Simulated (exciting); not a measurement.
Ba2NCl, space group R-3m, N K edge of atom 4, with 6 Ba at 2.81 Å (octahedral, site symmetry -3m); the tensor is averaged over the atoms equivalent by symmetry. Method: exciting, all-electron LAPW+lo, LDA, exchange and screened direct term (singlet BSE), 3×3×3 shifted k points, 62 conduction bands, |G+q| up to 3 bohr⁻¹, full RPA screening with nempty = 94, Lorentzian half width 0.45 eV.

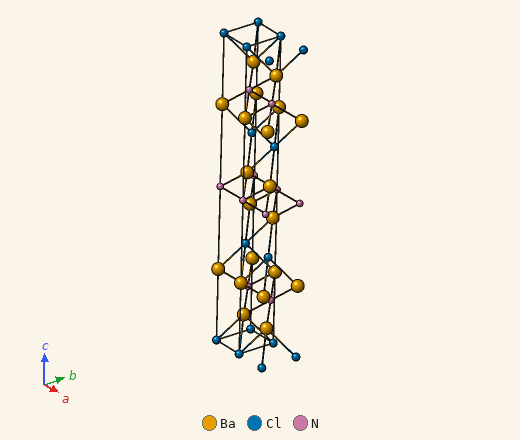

The structure (barium orange, chlorine blue, nitrogen pink). Bonds to atoms that aren't drawn are left out. 2×1×1 conventional cells are drawn. Some periodic images of atoms are drawn too.

```
Ba Cl N
1.0
     2.06613    1.19288    7.64794
    -2.06613    1.19288    7.64794
     0.00000   -2.38576    7.64794
Ba Cl N
2 1 1
Cartesian
  0.0000 0.0000 17.6333
  0.0000 0.0000 5.3105
  0.0000 0.0000 0.0000
  0.0000 0.0000 11.4719
```

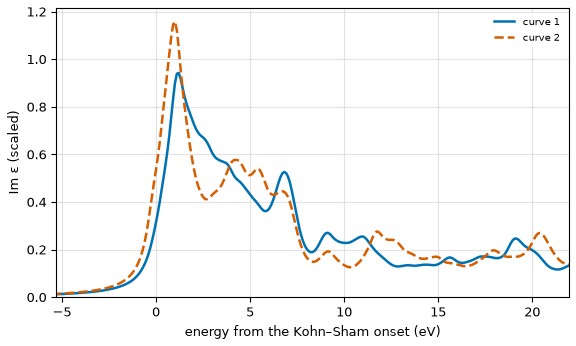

Energy from the Kohn–Sham onset, core level to the lowest empty state found on the meshes used; scaled to the maximum of the polarisation mean.

Q: The curves are the diagonal elements of Im ε for ε ∥ c and ⊥ c. Which is which?

Curve 1: ε ⊥ c, maxima 1.2 eV (0.94), 6.8 eV (0.53) and 9.1 eV (0.27); 3 lower ones aren't listed. Curve 2: ε ∥ c, maxima 1.0 eV (1.16), 4.2 eV (0.58) and 5.4 eV (0.54); 5 lower ones aren't listed. A K edge probes the empty p states along ε, which follow the bonds' lengths and directions.

Wall times in the study that this comes from, which may hold more runs than are used here (exciting, LDA, LAPW, Ba2NCl, 4 atoms, k-mesh 3×3×3), all on 4 MPI ranks of Intel Xeon at 2.70GHz, shared host:

| run | empty bands | runs | wall time |
| --- | --- | --- | --- |
| SCF | – | 2 | 51 to 62 s each |
| core-level BSE | 62 | 1 | 34 min |

Each time is that of one step. Some steps read the files of earlier runs, which need not all be listed here.

[Banner, clock and machine lines of the logs are left out without a mark of their own.]

[Logs are printed without paths, hosts, clocks, repeated set-up lines and the standing remarks that a program may print on its own settings, such as how far it seeks lower states.]

[Hosts, paths, dates, database ids (printed as entryN), source tags and the programs' standing remarks are cut or masked in the printed files.]
